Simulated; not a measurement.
# Charge states of V_P in AlP

A P vacancy (V_P) in AlP (F4̄3m), in a supercell of 54 atoms. The energies are r²SCAN results of an electronic-structure code. Formation energies are given under P-rich conditions. Each straight piece belongs to one charge state, whose charge is the slope; dots mark the transition levels.

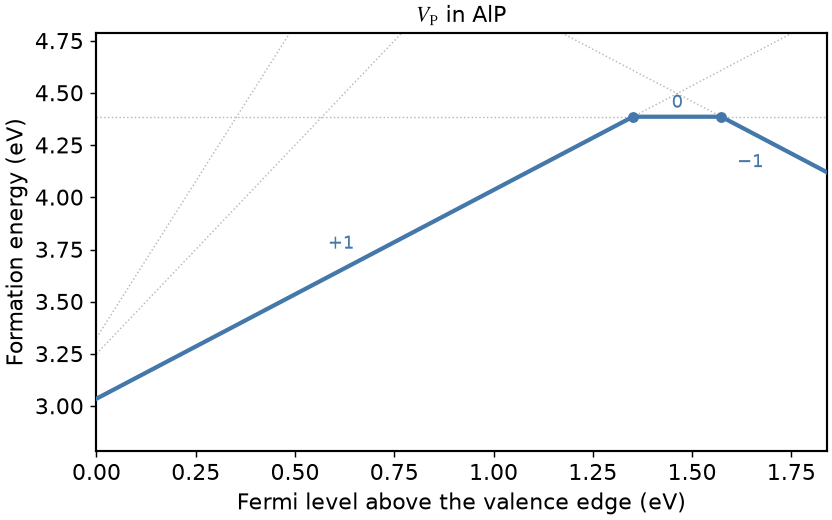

As the Fermi level rises through the gap, the lowest state goes +1 → 0 → −1. The transition levels are ε(+1/0) = 1.35 eV and ε(0/−1) = 1.57 eV, counted from the valence edge. ε(+3/+1) lies less than 0.2 eV outside the gap, too little to rule it out inside.

Charge states from +3 to −1 were run. Charged states carry corrections for the periodic images and the potential's zero, of up to 0.95 eV. The gap is 1.84 eV in r²SCAN, as a rule still less than the measured one. Each limit is set by that element alone; where another compound of these elements is stable, the true range is narrower.

Unless a measurement is named, the values are calculated.

Wall times in the study that this comes from, which may hold more runs than are used here, all on 4 threads of Arm Neoverse V1, shared host:

| run | level | formula | atoms | charge | k-mesh | cutoff | runs | wall time |
| --- | --- | --- | --- | --- | --- | --- | --- | --- |
| relaxation of atoms | r2SCAN | Al27P26 | 53 | -1 to +3 | 2×2×2 | 500 eV | 3 | 3.7 to 8.9 min each |
| relaxation of atoms | r2SCAN, spin-polarised | Al27P26 | 53 | -1 to +2 | 2×2×2 | 500 eV | 3 | 13 to 27 min each |
| relaxation of atoms | r2SCAN | AlP | 2 | 0 | 6×6×6 | 500 eV | 1 | 1.8 s |
| SCF, from a saved state | r2SCAN | Al27P26 | 53 | -1 to +3 | 2×2×2 | 500 eV | 3 | 45 to 52 s each |
| SCF, from a saved state | r2SCAN, spin-polarised | Al27P26 | 53 | 0 | 2×2×2 | 500 eV | 5 | 3.6 to 3.9 min each |
| SCF and fields at the nuclei, from a saved state | r2SCAN, spin-polarised | Al27P26 | 53 | -1 to +2 | 2×2×2 | 500 eV | 3 | 96 s to 1.9 min each |
| SCF and bands | r2SCAN | AlP | 2 | 0 | 6×6×6 | 500 eV | 1 | 2.9 s |
| place-levels (post-processing) | r2SCAN | Al27P26 | 53 | 0 | – | – | 1 | 0.65 s |

Each time is that of one step. Some steps read the files of earlier runs, which need not all be listed here.
